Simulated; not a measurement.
# Run report: Zr₁₃Se₁₈, single-point calculation (part 1 of 2)

Zr₁₃Se₁₈ (defect cell, 62 atoms in the cell), computed with DFT PBE, scalar-relativistic, plane waves, PAW, spin-polarised.

The structure derives from a Materials Project entry.

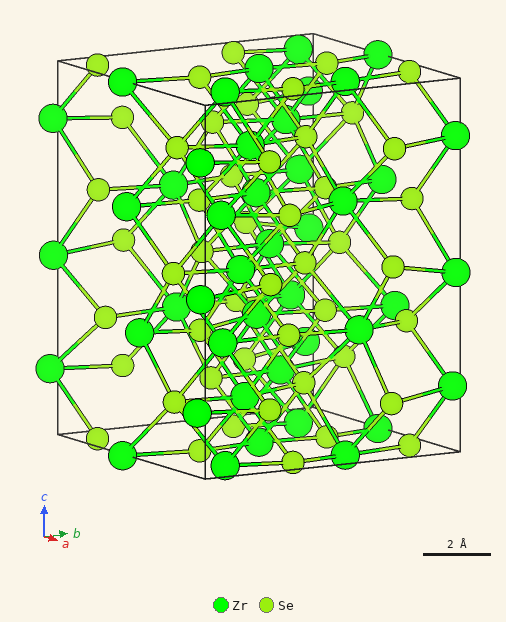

Figure 1. The structure as given in the input (ball-and-stick view of the cell of the calculation, seen slightly off an axis). An atom can appear more than once, as a periodic image. Near neighbours in the periodic cell (some may lie outside the picture): Zr has 6 Se at 2.58 to 2.97 Å; Se has 4 Zr at 2.60 to 2.93 Å; Se has 5 Zr at 2.58 to 2.97 Å; Se has 3 Zr at 2.63 to 2.78 Å.

The input
```yaml
crystal:
  lattice:
    - [11.830491, -5.35534, 0.0]
    - [0.0, 10.71068, 0.0]
    - [0.0, 0.0, 11.29518]
  atoms:
    - { symbol: Zr, position: [0.1832667906, 0.3588918448, 0.3370851209] }
    - { symbol: Zr, position: [0.1828846561, 0.3472543006, 0.6638985971] }
    - { symbol: Zr, position: [0.4749965031, -0.0204244666, 0.0014613214] }
    - { symbol: Zr, position: [0.5187727834, 0.0211678953, 0.3326151861] }
    - { symbol: Zr, position: [0.4863811342, -0.0113504677, 0.6684907871] }
    - { symbol: Zr, position: [0.8210604412, 0.6523754169, -0.0048070376] }
    - { symbol: Zr, position: [0.8560573267, 0.6863235798, 0.3323101389] }
    - { symbol: Zr, position: [0.8165366188, 0.6460692624, 0.6750729484] }
    - { symbol: Zr, position: [-0.0182039511, -0.0202494574, 0.1756865397] }
    - { symbol: Zr, position: [-0.0112283318, -0.0108805739, 0.4793230932] }
    - { symbol: Zr, position: [-0.0168777273, -0.0094291142, 0.8449062633] }
    - { symbol: Zr, position: [0.341913221, 0.6746419486, 0.1645812776] }
    - { symbol: Zr, position: [0.3343131332, 0.63580187, 0.5042150268] }
    - { symbol: Zr, position: [0.3389766407, 0.6972746542, 0.8325003976] }
    - { symbol: Zr, position: [0.6874341923, 0.3358557355, 0.1592160198] }
    - { symbol: Zr, position: [0.6705692157, 0.3284104178, 0.4974188851] }
    - { symbol: Zr, position: [0.6891471836, 0.3558702594, 0.8304319471] }
    - { symbol: Zr, position: [0.1836456767, 0.8354845982, -0.0078639804] }
    - { symbol: Zr, position: [0.1339422867, 0.8341993501, 0.3288389344] }
    - { symbol: Zr, position: [0.1838627967, 0.839782054, 0.6704725616] }
    - { symbol: Zr, position: [0.4931143812, 0.5033711749, 0.0016020972] }
    - { symbol: Zr, position: [0.4808841266, 0.5003990838, 0.3427785716] }
    - { symbol: Zr, position: [0.4800982098, 0.4991352034, 0.6680731216] }
    - { symbol: Zr, position: [0.8394317119, 0.1714359569, 0.0042915194] }
    - { symbol: Zr, position: [0.8442124925, 0.1591226059, 0.3343264684] }
    - { symbol: Zr, position: [0.8240867228, 0.1644187648, 0.6729446403] }
    - { symbol: Se, position: [0.0080966174, 0.2487367415, 0.1676294542] }
    - { symbol: Se, position: [0.0036456676, 0.2549726378, 0.5022648042] }
    - { symbol: Se, position: [0.0013712757, 0.251683795, 0.8305535334] }
    - { symbol: Se, position: [0.3278948756, 0.9307241889, 0.180292712] }
    - { symbol: Se, position: [0.3320103987, 0.9116315995, 0.4874129057] }
    - { symbol: Se, position: [0.3356132871, 0.9603986182, 0.8309028636] }
    - { symbol: Se, position: [0.664161589, 0.5801853303, 0.1753880328] }
    - { symbol: Se, position: [0.6642433347, 0.5844876731, 0.4959715721] }
    - { symbol: Se, position: [0.6542732844, 0.5937988617, 0.8317561145] }
    - { symbol: Se, position: [0.1765481736, 0.585167242, 0.0002713] }
    - { symbol: Se, position: [0.1716611646, 0.5985965543, 0.3357913408] }
    - { symbol: Se, position: [0.1648728102, 0.5847485112, 0.6693468213] }
    - { symbol: Se, position: [0.515239515, 0.2580270032, -0.0009879689] }
    - { symbol: Se, position: [0.5100158891, 0.2626116556, 0.3207115377] }
    - { symbol: Se, position: [0.5115776361, 0.2586568368, 0.6695069141] }
    - { symbol: Se, position: [0.8159559857, 0.906802311, 0.0022908068] }
    - { symbol: Se, position: [0.8071877167, 0.8998550295, 0.3351270308] }
    - { symbol: Se, position: [0.8268201297, 0.9101458681, 0.6637035037] }
    - { symbol: Se, position: [-0.0002736483, 0.7306430405, 0.1486708182] }
    - { symbol: Se, position: [-0.000844377, 0.7367805931, 0.5137660838] }
    - { symbol: Se, position: [0.0022388117, 0.740817233, 0.8303682199] }
    - { symbol: Se, position: [0.3289817832, 0.4101861797, 0.160812996] }
    - { symbol: Se, position: [0.3324879569, 0.3729713661, 0.5022490661] }
    - { symbol: Se, position: [0.325468756, 0.4180163784, 0.8444285292] }
    - { symbol: Se, position: [0.6686753696, 0.0708468568, 0.1614517216] }
    - { symbol: Se, position: [0.666168883, 0.0684579906, 0.5051042618] }
    - { symbol: Se, position: [0.661040585, 0.0858447761, 0.840279092] }
    - { symbol: Se, position: [0.1481070426, 0.0697849856, 0.0014240473] }
    - { symbol: Se, position: [0.1638216931, 0.0918573884, 0.3263049535] }
    - { symbol: Se, position: [0.1472593901, 0.073625636, 0.6672488535] }
    - { symbol: Se, position: [0.511468595, 0.7583874556, -0.0004325276] }
    - { symbol: Se, position: [0.503549447, 0.7565363893, 0.3376234513] }
    - { symbol: Se, position: [0.5082509159, 0.7550251703, 0.6662289318] }
    - { symbol: Se, position: [0.8568112329, 0.4265740044, -0.0036484652] }
    - { symbol: Se, position: [0.844200668, 0.4172891727, 0.3359871419] }
    - { symbol: Se, position: [0.8476945998, 0.4194996131, 0.6570054545] }
magnetization:
  spin_polarized: true
basis:
  ecutwfc: 420
  fft_grid_basis: typed
kpoints:
  mp_grid: { grid: [1, 1, 1] }
hamiltonian:
  xc: pbe
  pseudopotentials: { kind: paw }
scf:
  occupations: { method: gaussian, width: 0.05 }
  n_extra_bands: 22
output:
  forces: true
  stress: false
  eigenvalues: true
  bader: false
  write_density: false
  volumetric_format: npy
  populations: true
  band_densities:
    - { e_range: [-0.71, -0.1] }
    - { e_range: [0.1, 0.71] }
    - { e_range: [-1.07, -1.01] }
    - { e_range: [-1.82, -1.34] }
    - { e_range: [-2.23, -2.02] }
  dos:
    e_range: [-30, 8]
    de: 0.02
    method: { smearing: { sigma: 0.03, scheme: gaussian } }
    projected: { site_lists: { Se: [Se], Zr: [Zr] } }
checkpoint:
  read: start.run
  write: ck
  compress: false
  write_wavefunctions: false
  write_every: 100000
```

Run on 8 threads of Intel Xeon (Sapphire Rapids), 32 GiB of memory available, shared host.

Launch command:
```bash
dft run input.yaml --threads 8 --pin off --max-ram 16384MiB --backend cpu --events-out ev --progress --plain --runs-dir out
```

Output
```
Warning: checkpoint.read: spin seed differs: saved 6d38265e7111…, current f9a08bccfc4b…; the loaded state replaces the seed-built initial guess (but the starting_ns of a DFT+U solve that opens without the state's occupation matrices), so the run may converge into the producing seed's basin, or, where the symmetry group that follows from this deck's starting moments and starting_ns does not hold the saved magnetisation, lose that magnetisation at its first build. Where atoms have moved since the state was saved, this difference can also decide whether moments are moved with them. A self-consistent run of this deck without the state starts from its starting moments and, under a DFT+U term, its starting_ns
scf.n_extra_bands = 22 over 444 filled bands (N_el = 888.0): the run solves 466 bands
Engine: dft, x86_64-unknown-linux-gnu
Pseudopotentials: kind: paw
Pseudopotential: Zr, paw, valence charge 12, recommended cutoff 420 eV (normal), Zr.paw
Pseudopotential: Se, paw, valence charge 16, recommended cutoff 420 eV (normal), Se.paw
Functional definition: PBE
  parameter kappa = 0.804
  parameter beta = 0.06672455060314922
  exchange = pbe_x(kappa = kappa, mu = beta*pi^2/3)
  correlation = pbe_c(beta = beta)
Crystal: 62 atoms, lattice volume = 1431.242 Å³
Basis set: ecut = 420 eV, 27999 PW (Γ), exchange–correlation on 180×144×160 points (8 copies of the dense FFT grid, shifted against one another)
Bands: 466, of which v1, the nominal top of the filled ones, is band 444 counted from 1 (443 counted from 0)
Symmetry: 1 space group operations
Space group: P1 (ITA 1), of the structure as read, at distance tolerance 1.1e-4 Å
k-points: 1
Non-local potential: Zr, projectors of the file, l = 0: 3, l = 1: 2, l = 2: 2, l = 3: 2
Non-local potential: Se, projectors of the file, l = 0: 2, l = 1: 2, l = 2: 3, l = 3: 1
PAW form: soft (Blöchl's): semilocal exchange-correlation on the pseudo side does not see the compensation charge
PAW one-centre angular grid: Zr, 590 points (default); XC on 64 Gauss nodes
PAW one-centre angular grid: Se, 590 points (default); XC on 64 Gauss nodes
Initial density: read from a saved state, or passed on in memory by an earlier SCF of this step, an earlier step, the calling program or the single point that the run made first
Stability of the state it starts from, as read at its close in the collinear treatment: not read negative (Ritz values of 1 − χ₀K, real part plus size of imaginary part, from 0.95 to 0.97, by its mixing steps under no symmetry); its run was given moments
Initial wavefunctions: pseudopotential atomic-orbital guess
Functional: x = pbe(κ = 0.804, μ = 0.2195149727645171), c = pbe(β = 0.06672455060314922)
iter 1 solved again at ethr=1.18e-8 eV; its pass at ethr=3.10e-3 eV (dr2=1.04e-4 eV) is discarded
SCF iter   1: F=—  HF=-305749.227605 eV  |F-HF|=—  |Δ(HF+E_count)|=         —  Δρ=5.48e-7 (↑5.42e-7 ↓5.48e-7)  dr2=7.79e-8  dr2_m=1.39e-12  M=-0.000 μB ∫|m|=0.000 μB  β_m=0.30  ethr=1.18e-8  ⟨swp⟩=4.0  Hψ=6500  notcnv=0
preconditioner: auto → Resta (q_TF=auto, 2.520 Å⁻¹)  ε∞=8.2  [insulator: Δε(μ)=0.215 eV  Ē_g=6.535 eV  σ=0.050 eV  W_gap=1.00  n_scr=384 (ndim 8)  ℏωp=17.6 eV  f_vac=0.040  D(μ)=0.49/eV (n_scr^D=0)  ε∞_Penn≈8.2]
spin=Collinear: Resta preconditioning applied to the charge; magnetization (m = ρ↑ − ρ↓) channel mixes plain (no charge-response kernel on spin).
SCF iter   2: F=—  HF=-305749.228379 eV  |F-HF|=—  |Δ(HF+E_count)|=   7.74e-4  Δρ=2.94e-7 (↑2.94e-7 ↓2.94e-7)  dr2=9.71e-9  dr2_m=6.24e-13  M=-0.000 μB ∫|m|=0.000 μB  β_m=0.35  ethr=8.77e-12  ⟨swp⟩=7.0  Hψ=3876  notcnv=0
SCF iter   3: F=-305749.228379 eV  HF=-305749.228379 eV  |F-HF|=5.12e-9  |Δ(HF+E_count)|=   2.85e-9  Δρ=2.15e-7 (↑2.14e-7 ↓2.15e-7)  dr2=5.28e-9  dr2_m=4.46e-13  M=-0.000 μB ∫|m|=0.000 μB  ethr=1.09e-12  ⟨swp⟩=1.0  Hψ=2066  notcnv=0
SCF 1 converged in 3 iterations: F = -305749.228379 eV  dr2 = 5.28e-9
  greatest PAW one-centre occupation: 1.000 electrons in one spin orbital (limit 2), on the Se atom at site 31 (counted from 0), in its partial waves of l = 2
NSCF: frozen V_eff on 1 k-points
SCF converged after 3 iterations
Stability not told: four more passes, on both sides of the state, did not bear out a value that the check read (what they give back stands 4.4e-2 off what the trial steps together say and has a step dependence of 9.9e-5, where 2.7e-2 is allowed for the two together; they point to 2.9e-1, and to 2.4e-1 with those two taken off, where more than the noise floor of 1.7e-5 is asked); the value that it reports is 2.7e-1: no lower mode is shown, and none is ruled out
Magnetization: -0.0000 μB (444.0000 up, 444.0000 down)
Absolute magnetization: 0.0000 μB (∫|ρ↑−ρ↓|, with the PAW one-centre terms)
Spin contamination: 0.0000 ħ² per cell (⟨S²⟩ above its minimum at these occupations)
Per-site moments (μB) at R_I (Å): [(5.028157467649678e-8, 1.0861847455767526), (1.2819599433731575e-7, 1.0711216039169784), (6.625320099394149e-9, 1.0695766009376024), (3.852023502705928e-9, 1.0848502318650808), (7.731783510731188e-8, 1.0757932026353323), (4.784168763738504e-7, 1.0906602035167616), (7.255011553206371e-7, 1.078161140540769), (4.048579183558302e-7, 1.0838756649322103), (1.6573495357972807e-7, 1.1309344892945248), (-8.010215428897417e-7, 1.1120588905842304), (-7.195827051286695e-8, 1.0864041539081613), (1.588778622618971e-7, 1.1127566058321423), (-7.13594425907107e-9, 1.1330690475230663), (7.079174526974242e-8, 1.1215980516253263), (-3.35229497166271e-7, 1.1223872418233907), (-6.505446203191774e-7, 1.1165787928389115), (-3.176222640700476e-7, 1.1208717643468522), (3.172486760297102e-8, 1.0775286481529285), (-5.208460748110949e-7, 1.0768534482924925), (5.047722834180856e-9, 1.0706222422490626), (-1.4941643222058337e-7, 1.0898838699492321), (-1.182289645237363e-7, 1.0638715743292957), (-3.643114983970397e-8, 1.0772018844451183), (1.67301712702058e-7, 1.0927714207522916), (2.3197867159234394e-7, 1.0789370549615716), (3.409513848366576e-7, 1.0835400110884634), (-5.969554627438985e-9, 1.1153547521653808), (6.891891076371451e-9, 1.1057549619141676), (5.109505577104314e-9, 1.1188803979030606), (-1.1574358279098456e-8, 1.10521552891875), (-3.291717173714138e-9, 1.1181512269098388), (2.3905363683999528e-9, 1.0695766009376024), (8.279668708430156e-9, 1.1366249629347598), (1.5030150647407668e-8, 1.119307352899269), (-2.8552096749375967e-9, 1.0845455091940552), (1.3577224856390847e-8, 1.091470475106517), (7.951107847584427e-9, 1.0861847455767526), (9.007386066099396e-10, 1.0887912624484948), (2.3007233733307743e-8, 1.1245617667436634), (2.3061458548466586e-8, 1.0883352648376525), (2.4243331864545446e-8, 1.1165787928389115), (-6.094020420548498e-9, 1.0969173321441839), (-3.320833150533795e-8, 1.078161140540769), (-2.3452320555552727e-8, 1.1303546206426545), (-6.042717340810541e-9, 1.0768534482924925), (-6.110515946195928e-9, 1.0920871437085569), (5.1836590621548045e-9, 1.151466399562538), (3.718538621905507e-9, 1.090536785323953), (6.3768884718059515e-9, 1.0638715743292957), (2.5629462968776826e-8, 1.0916423913100253), (5.21761349323526e-9, 1.087939092026382), (5.492887213577183e-9, 1.0848502318650808), (1.1586278004058255e-8, 1.1140623212689014), (6.633143638896744e-9, 1.0864041539081613), (3.381154243223029e-8, 1.0822997691786713), (-3.077144700561055e-10, 1.128347209910138), (1.2487662280694025e-8, 1.0727187268896663), (-9.045143903128008e-10, 1.087491264619198), (9.719513607706768e-9, 1.0772018844451183), (-3.096847521211128e-8, 1.0906602035167616), (-2.0270747014659413e-8, 1.1241935550860611), (-4.425090963931785e-8, 1.0835400110884634)]
Free energy (F): -305749.228379 eV
Harris-Foulkes:  -305749.228379 eV  (|F-HF|=5.12e-9)
Internal energy: -305749.227764 eV  (E = F + TS)
E sigma→0 (E₀):  -305749.228072 eV
Entropy (-TS):   -0.000615 eV (-0.010 meV/atom)
Fermi energy:    11.991970 eV
```

Cost: the run behind this (62 atoms in its input, 3 SCF iterations) took 3 min of wall time on 8 threads of Intel Xeon Platinum 8488C (Sapphire Rapids). The machine was shared, so the time is rough. The program was a development build.
